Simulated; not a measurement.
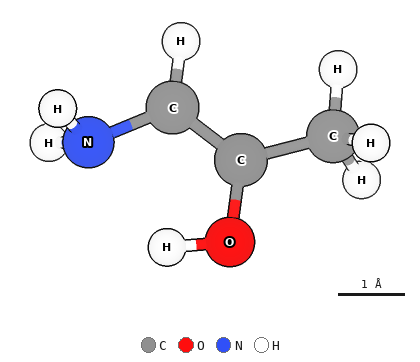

The input geometry (ball-and-stick view, seen at a tilt). Bond lengths as drawn: C–C 1.34 to 1.48 Å, C–H 1.09 Å, C–N 1.43 Å, C–O 1.35 Å, H–N 1.01 Å and H–O 0.98 Å.

**Molecular dynamics of C₃H₇NO (part 1 of 2)**

The run: molecular dynamics of C₃H₇NO, SMILES CC(O)=CN. Method and program: RKS r2SCAN/6-31G*.

The geometry comes from this level: PBE0-D4/def2-TZVP.

### The input
```yaml
crystal:
  periodic: [false, false, false]
  atoms:
    - {symbol: C, position_ang: [-1.543840, 0.922865, -0.167362]}
    - {symbol: C, position_ang: [-0.327090, 0.089231, -0.308466]}
    - {symbol: O, position_ang: [-0.185447, -0.469676, -1.526257]}
    - {symbol: C, position_ang: [0.582223, -0.125313, 0.648927]}
    - {symbol: N, position_ang: [1.693348, -0.961716, 0.322356]}
    - {symbol: H, position_ang: [-2.438152, 0.323714, -0.358576]}
    - {symbol: H, position_ang: [-1.607714, 1.347444, 0.834150]}
    - {symbol: H, position_ang: [-1.534165, 1.735058, -0.899224]}
    - {symbol: H, position_ang: [0.645986, -0.976244, -1.458180]}
    - {symbol: H, position_ang: [0.473007, 0.321953, 1.631920]}
    - {symbol: H, position_ang: [1.740563, -1.785637, 0.908915]}
    - {symbol: H, position_ang: [2.578180, -0.476679, 0.405899]}
basis:
  gaussian: {orbitals: "6-31G*"}
hamiltonian: {xc: {name: r2SCAN}}
md: {timestep: 0.5 fs, n_steps: 20, ensemble: nvt_langevin, temperature: 500, initial_velocities: maxwell_boltzmann, friction: 0.01, seed: 514}
```

Run as:
```bash
dft run in.yaml --threads 4 --pin off --events-out ev --progress --plain --max-ram 10444MiB
```

### What the program printed
```
Functional definition: r2SCAN
  name "r2SCAN"
  cite "Furness, Kaplan, Ning, Perdew & Sun, J. Phys. Chem. Lett. 11, 8208 (2020) doi:10.1021/acs.jpclett.0c02405"
  cite "Furness, Kaplan, Ning, Perdew & Sun, J. Phys. Chem. Lett. 11, 9248 (2020) doi:10.1021/acs.jpclett.0c03077"
  parent r2scan
  parameter k0 = 0.174
  parameter k1 = 0.065
  parameter a1 = 4.9479
  exchange = r2scan_x(k0 = k0, k1 = k1, a1 = a1)
  correlation = r2scan_c
1124 factors; their error is unknown
mean field evaluation 1: about -6748.7010 eV, gradient 6.5e1 eV
mean field evaluation 2: about -6743.6542 eV, gradient 8.1e1 eV
mean field evaluation 4: about -6757.4922 eV, gradient 3.4e0 eV
mean field evaluation 8: about -6757.5233 eV, gradient 1.9e-1 eV
mean field evaluation 16: about -6757.4445 eV, gradient 2.0e-4 eV
mean field -6757.44449038 eV, -248.3315046610 hartree, gradient 8.5e-6 eV, S^2 0.000000; 0 other end points of the search recorded, 0 dependent functions left out
the calculation of the forces begins
reference -6757.44449697 eV, -248.3315049031 hartree; 20, 20 occupied and 69, 69 virtual orbitals, 1124 factors
md step     0: t =     0.00 fs  T =   458.3 K  F+E_penalty+E_count = -6757.44449038 eV  E_kin = 0.710930 eV  (29 SCF iters)
these checks for a lower state are left out or cut short: starts, cluster_reference, orbital_swaps, neighbouring_geometries, increment
1124 factors; their error is unknown
mean field -6757.43089682 eV, -248.3310051069 hartree, gradient 2.2e-5 eV, S^2 0.000000; 0 other end points of the search recorded, 0 dependent functions left out
[... from here on the field's lines of each further geometry are left out, up to the last ...]
md step     1: t =     0.50 fs  T =   448.5 K  F+E_penalty+E_count = -6757.43089682 eV  E_kin = 0.695696 eV  (30 SCF iters)
md step     2: t =     1.00 fs  T =   423.7 K  F+E_penalty+E_count = -6757.39425079 eV  E_kin = 0.657154 eV  (31 SCF iters)
md step     3: t =     1.50 fs  T =   401.4 K  F+E_penalty+E_count = -6757.34410459 eV  E_kin = 0.622696 eV  (31 SCF iters)
md step     4: t =     2.00 fs  T =   392.1 K  F+E_penalty+E_count = -6757.29444464 eV  E_kin = 0.608130 eV  (31 SCF iters)
md step     5: t =     2.50 fs  T =   362.6 K  F+E_penalty+E_count = -6757.25687887 eV  E_kin = 0.562487 eV  (31 SCF iters)
md step     6: t =     3.00 fs  T =   367.1 K  F+E_penalty+E_count = -6757.23180624 eV  E_kin = 0.569364 eV  (31 SCF iters)
md step     7: t =     3.50 fs  T =   349.9 K  F+E_penalty+E_count = -6757.22061219 eV  E_kin = 0.542721 eV  (31 SCF iters)
md step     8: t =     4.00 fs  T =   335.6 K  F+E_penalty+E_count = -6757.21931699 eV  E_kin = 0.520564 eV  (31 SCF iters)
md step     9: t =     4.50 fs  T =   341.5 K  F+E_penalty+E_count = -6757.22059749 eV  E_kin = 0.529717 eV  (32 SCF iters)
md step    10: t =     5.00 fs  T =   345.5 K  F+E_penalty+E_count = -6757.21929344 eV  E_kin = 0.535870 eV  (32 SCF iters)
md step    11: t =     5.50 fs  T =   328.1 K  F+E_penalty+E_count = -6757.20970655 eV  E_kin = 0.508929 eV  (32 SCF iters)
md step    12: t =     6.00 fs  T =   327.9 K  F+E_penalty+E_count = -6757.18971394 eV  E_kin = 0.508611 eV  (32 SCF iters)
md step    13: t =     6.50 fs  T =   281.2 K  F+E_penalty+E_count = -6757.16077385 eV  E_kin = 0.436132 eV  (32 SCF iters)
md step    14: t =     7.00 fs  T =   262.7 K  F+E_penalty+E_count = -6757.13297470 eV  E_kin = 0.407476 eV  (32 SCF iters)
md step    15: t =     7.50 fs  T =   247.8 K  F+E_penalty+E_count = -6757.11418851 eV  E_kin = 0.384322 eV  (32 SCF iters)
md step    16: t =     8.00 fs  T =   243.3 K  F+E_penalty+E_count = -6757.10773352 eV  E_kin = 0.377457 eV  (32 SCF iters)
md step    17: t =     8.50 fs  T =   239.5 K  F+E_penalty+E_count = -6757.11642684 eV  E_kin = 0.371420 eV  (32 SCF iters)
md step    18: t =     9.00 fs  T =   245.2 K  F+E_penalty+E_count = -6757.13333802 eV  E_kin = 0.380264 eV  (49 SCF iters)
md step    19: t =     9.50 fs  T =   263.7 K  F+E_penalty+E_count = -6757.14623401 eV  E_kin = 0.409019 eV  (32 SCF iters)
the calculation of the forces begins
reference -6757.15173613 eV, -248.3207461408 hartree; 20, 20 occupied and 69, 69 virtual orbitals, 1124 factors
1124 factors; their error is unknown
mean field evaluation 192: about -6748.2802 eV, gradient 6.5e1 eV
mean field -6757.15172954 eV, -248.3207458985 hartree, gradient 2.3e-5 eV, S^2 0.000000; 1 other end points of the search recorded, 0 dependent functions left out
the calculation of the forces begins
reference -6757.15173613 eV, -248.3207461408 hartree; 20, 20 occupied and 69, 69 virtual orbitals, 1124 factors
md step    20: t =    10.00 fs  T =   268.2 K  F+E_penalty+E_count = -6757.15172954 eV  E_kin = 0.415986 eV  (49 SCF iters)
```

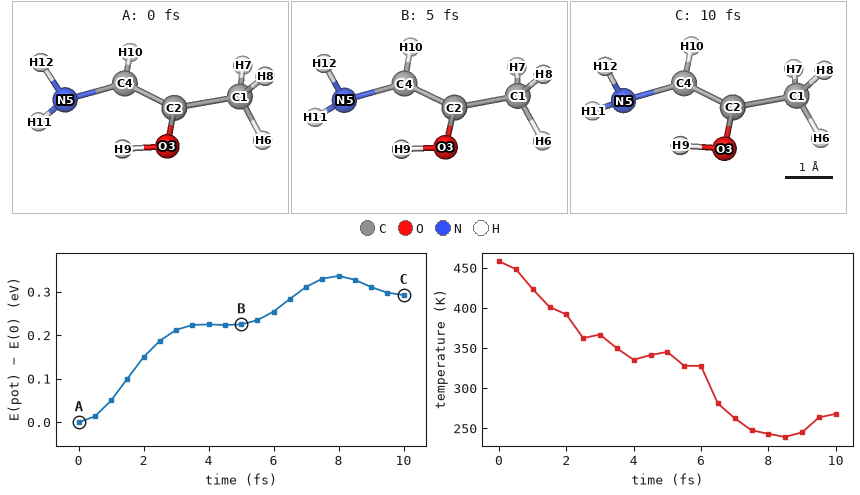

Frames of the molecular dynamics (ball-and-stick, seen at a tilt) above the curves, on which the letters mark them. The trajectory kept here has 21 frames over 10 fs. The temperature starts at 458 K, ranges from 239 to 458 K and averages 278 K over the second half. The potential energy ends 0.293 eV above its first value. After an unweighted best fit of the last frame on the first, the root-mean-square displacement is 0.15 Å, and H11 has moved furthest (0.25 Å).

```
Total energy: -6757.15173613 eV, -248.3207461408 hartree
Atom 0 at    -1.550125     0.891462    -0.101565 Å, force     0.741189     0.889023    -1.121865 eV/Å
Atom 1 at    -0.313802     0.104599    -0.360720 Å, force     0.291806    -1.014163     0.168419 eV/Å
Atom 2 at    -0.179404    -0.552946    -1.570167 Å, force    -0.190691     0.784365     0.489427 eV/Å
Atom 3 at     0.572664    -0.076007     0.639892 Å, force     0.167568    -0.450189    -0.672863 eV/Å
Atom 4 at     1.671914    -0.947716     0.405356 Å, force     0.280783     0.696871    -1.396811 eV/Å
Atom 5 at    -2.425144     0.322401    -0.341118 Å, force    -0.757375    -0.584211    -0.060990 eV/Å
Atom 6 at    -1.560752     1.196908     0.941972 Å, force    -0.121034     0.079103     0.120605 eV/Å
Atom 7 at    -1.585260     1.786098    -0.754496 Å, force    -0.072708    -0.101694     0.226283 eV/Å
Atom 8 at     0.744425    -0.905515    -1.588719 Å, force    -0.543150    -0.034303     0.512897 eV/Å
Atom 9 at     0.536836     0.567194     1.496142 Å, force    -0.176254     0.212316     0.791276 eV/Å
Atom 10 at     1.912227    -1.587574     1.129368 Å, force    -0.076788    -0.463495     0.860969 eV/Å
Atom 11 at     2.496494    -0.401428     0.189107 Å, force     0.456656    -0.013622     0.082653 eV/Å
Dipole moment:     0.327623     0.115940     0.281747 e Å
```

### Trajectory as extended XYZ (Å, eV, eV/Å), 21 frames, from step=0 to step=20
```
12
Properties=species:S:1:pos:R:3:forces:R:3 step=0 time_fs=0.0 energy=-6757.44449 temperature=458.3
C    -1.5438    0.9229   -0.1674   -0.0610   0.0357  -0.0056
C    -0.3271    0.0892   -0.3085   -0.1507   0.0478  -0.1238
O    -0.1854   -0.4697   -1.5263   -0.4328   0.0766  -0.5253
C     0.5822   -0.1253    0.6489    0.2652   0.0171   0.4822
N     1.6933   -0.9617    0.3224   -0.0557  -0.1246  -0.4126
H    -2.4382    0.3237   -0.3586   -0.1386  -0.0617  -0.0343
H    -1.6077    1.3474    0.8341   -0.0234   0.0681   0.1378
H    -1.5342    1.7351   -0.8992   -0.0250   0.1140  -0.1018
H     0.6460   -0.9762   -1.4582    0.3964  -0.2028   0.1310
H     0.4730    0.3220    1.6319   -0.0157   0.0858   0.1952
H     1.7406   -1.7856    0.9089    0.0246  -0.1792   0.1868
H     2.5782   -0.4767    0.4059    0.2166   0.1231   0.0706
12
Properties=species:S:1:pos:R:3:forces:R:3 step=1 time_fs=0.5 energy=-6757.43090 temperature=448.5
C    -1.5419    0.9221   -0.1628   -0.5631  -0.3665  -0.2578
C    -0.3286    0.0917   -0.3114    0.1088  -0.1923  -0.1098
O    -0.1850   -0.4736   -1.5277   -0.3260   0.0096  -0.5662
C     0.5818   -0.1231    0.6467    0.2042   0.0929   0.5621
N     1.6913   -0.9617    0.3265    0.3073   0.5098  -0.7269
H    -2.4511    0.3142   -0.3639    0.3384   0.2480   0.1054
H    -1.6013    1.3354    0.8402   -0.0577   0.1347   0.2111
H    -1.5341    1.7292   -0.8962   -0.0464   0.2268  -0.1216
H     0.6540   -0.9808   -1.4772    0.1278  -0.0107   0.2548
H     0.4783    0.3405    1.6267   -0.0124   0.0191   0.1001
H     1.7470   -1.7709    0.9144    0.0685  -0.5413   0.4836
H     2.5821   -0.4630    0.3881   -0.1494  -0.1302   0.0653
12
Properties=species:S:1:pos:R:3:forces:R:3 step=2 time_fs=1.0 energy=-6757.39425 temperature=423.7
C    -1.5405    0.9211   -0.1581   -0.9656  -0.6762  -0.4961
C    -0.3302    0.0942   -0.3142    0.3636  -0.4325  -0.1053
O    -0.1844   -0.4777   -1.5293   -0.2235  -0.0498  -0.5992
C     0.5814   -0.1209    0.6443    0.1426   0.1790   0.6720
N     1.6893   -0.9615    0.3304    0.6428   1.0438  -1.0020
H    -2.4631    0.3059   -0.3678    0.7191   0.4925   0.2215
H    -1.5949    1.3237    0.8461   -0.0895   0.1964   0.2855
H    -1.5338    1.7245   -0.8926   -0.0725   0.3185  -0.1316
H     0.6622   -0.9852   -1.4950   -0.1326   0.1713   0.3751
H     0.4843    0.3590    1.6220   -0.0115  -0.0601  -0.0172
H     1.7539   -1.7580    0.9218    0.1115  -0.8038   0.7197
H     2.5851   -0.4487    0.3715   -0.4845  -0.3791   0.0776
12
Properties=species:S:1:pos:R:3:forces:R:3 step=3 time_fs=1.5 energy=-6757.34411 temperature=401.4
C    -1.5392    0.9197   -0.1533   -1.2990  -0.8969  -0.7063
C    -0.3318    0.0964   -0.3170    0.6161  -0.6566  -0.0700
O    -0.1838   -0.4818   -1.5308   -0.1263  -0.1022  -0.6341
C     0.5811   -0.1188    0.6423    0.0761   0.2621   0.7569
N     1.6874   -0.9615    0.3344    0.9149   1.4434  -1.2227
H    -2.4738    0.2983   -0.3708    1.0252   0.6889   0.3181
H    -1.5894    1.3132    0.8523   -0.1128   0.2382   0.3405
H    -1.5332    1.7211   -0.8880   -0.1015   0.3864  -0.1341
H     0.6706   -0.9881   -1.5115   -0.3743   0.3325   0.4887
H     0.4911    0.3771    1.6176   -0.0178  -0.1365  -0.1266
H     1.7607   -1.7472    0.9314    0.1562  -0.9528   0.8791
H     2.5867   -0.4349    0.3548   -0.7567  -0.6065   0.1104
12
Properties=species:S:1:pos:R:3:forces:R:3 step=4 time_fs=2.0 energy=-6757.29445 temperature=392.1
C    -1.5381    0.9179   -0.1485   -1.5417  -0.9993  -0.8502
C    -0.3333    0.0986   -0.3202    0.8676  -0.8633   0.0035
O    -0.1833   -0.4859   -1.5323   -0.0456  -0.1438  -0.6762
C     0.5809   -0.1167    0.6406    0.0000   0.3437   0.8099
N     1.6857   -0.9612    0.3389    1.0886   1.6546  -1.3705
H    -2.4817    0.2931   -0.3734    1.2301   0.8155   0.3928
H    -1.5847    1.3038    0.8597   -0.1281   0.2483   0.3426
H    -1.5326    1.7194   -0.8821   -0.1284   0.4351  -0.1297
H     0.6786   -0.9899   -1.5269   -0.5849   0.4662   0.5943
H     0.4983    0.3948    1.6129   -0.0302  -0.2070  -0.2213
H     1.7679   -1.7383    0.9434    0.1903  -0.9777   0.9462
H     2.5857   -0.4230    0.3376   -0.9177  -0.7723   0.1585
12
Properties=species:S:1:pos:R:3:forces:R:3 step=5 time_fs=2.5 energy=-6757.25688 temperature=362.6
C    -1.5376    0.9160   -0.1438   -1.6817  -1.0018  -0.9276
C    -0.3346    0.1005   -0.3234    1.1007  -1.0392   0.0899
O    -0.1827   -0.4899   -1.5339   -0.0071  -0.1592  -0.7140
C     0.5808   -0.1142    0.6392   -0.0756   0.4190   0.8580
N     1.6842   -0.9607    0.3437    1.1752   1.6411  -1.3931
H    -2.4859    0.2903   -0.3755    1.3304   0.8737   0.4473
H    -1.5808    1.2961    0.8683   -0.1362   0.2274   0.2842
H    -1.5330    1.7190   -0.8757   -0.1480   0.4648  -0.1151
H     0.6855   -0.9907   -1.5419   -0.7447   0.5647   0.6934
H     0.5045    0.4123    1.6086   -0.0411  -0.2811  -0.3181
H     1.7760   -1.7327    0.9573    0.1997  -0.8356   0.8820
H     2.5820   -0.4134    0.3206   -0.9716  -0.8740   0.2131
12
Properties=species:S:1:pos:R:3:forces:R:3 step=6 time_fs=3.0 energy=-6757.23181 temperature=367.1
C    -1.5374    0.9143   -0.1390   -1.7330  -0.9598  -0.9874
C    -0.3355    0.1019   -0.3267    1.2918  -1.1704   0.1743
O    -0.1819   -0.4942   -1.5360   -0.0428  -0.1232  -0.7300
C     0.5807   -0.1115    0.6379   -0.1249   0.4809   0.9101
N     1.6832   -0.9598    0.3483    1.2105   1.4649  -1.3100
H    -2.4863    0.2888   -0.3766    1.3502   0.8879   0.4849
H    -1.5770    1.2895    0.8770   -0.1417   0.1976   0.2122
H    -1.5341    1.7194   -0.8692   -0.1624   0.4778  -0.0914
H     0.6907   -0.9895   -1.5564   -0.8160   0.6033   0.7773
H     0.5105    0.4293    1.6050   -0.0551  -0.3581  -0.4230
H     1.7849   -1.7295    0.9725    0.1840  -0.5743   0.7154
H     2.5771   -0.4061    0.3041   -0.9605  -0.9268   0.2676
```

Run time: the run behind this (12 atoms in its input) took 30 s of wall time on 4 threads of AMD EPYC 7B13. The host was shared, so the time is rough. The program was a development build.
